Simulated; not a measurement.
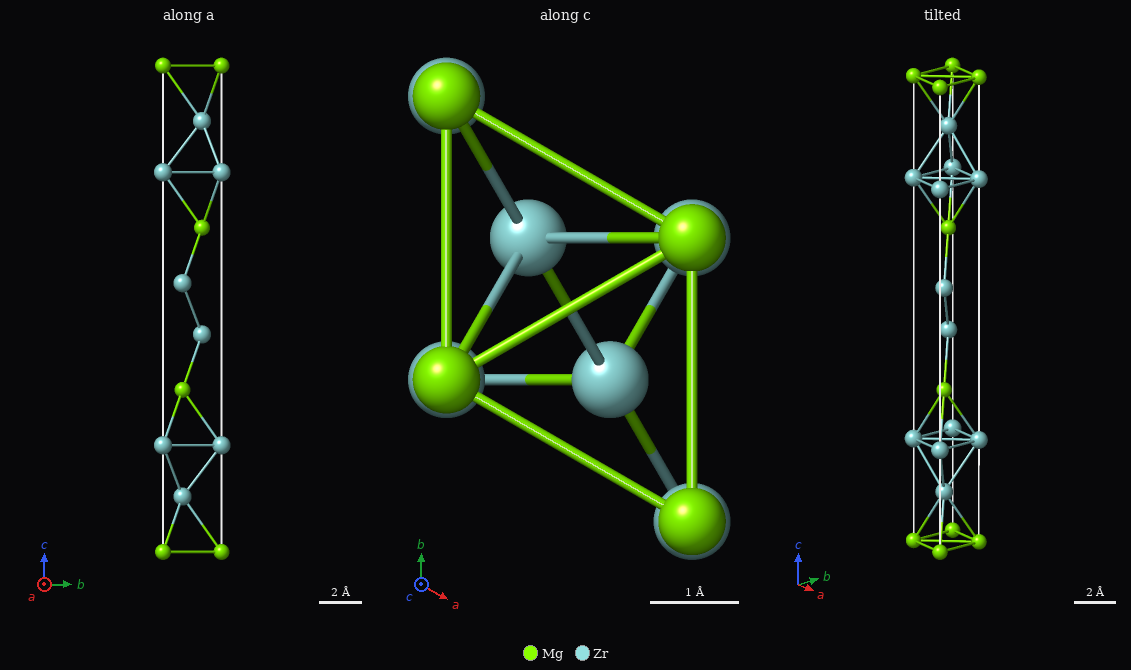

A ball-and-stick rendering, viewed along the a axis, along the c axis and slightly off an axis. The wireframe shows the conventional unit cell. Cell: a = 3.237 Å, b = 3.237 Å, c = 23.321 Å, α = 90.00°, β = 90.00°, γ = 120.00°.

Describe the crystal.

Its composition is MgZr₂. The atoms follow space group R-3m (No. 166); the Bravais lattice is rhombohedral (trigonal R). Content of the cell: 3 Mg, 6 Zr (Z = 3). Each Mg has six Mg and six Zr in a cuboctahedral arrangement (about 3.2 Å to Mg, 3.2 Å to Zr). Each Zr has nine Zr and three Mg in an anticuboctahedral arrangement (about 3.1 to 3.2 Å to Zr, 3.2 Å to Mg). The bonds build a three-dimensional framework.

Provenance: a structure listed in the Materials Project. The geometry was optimised with the program, DFT r2SCAN, scalar-relativistic, plane waves, PAW.

A run of the r2SCAN cell relaxation behind this (3 atoms in its input) took 3.3 min of wall time on one thread (processor not recorded). The program was a development build.
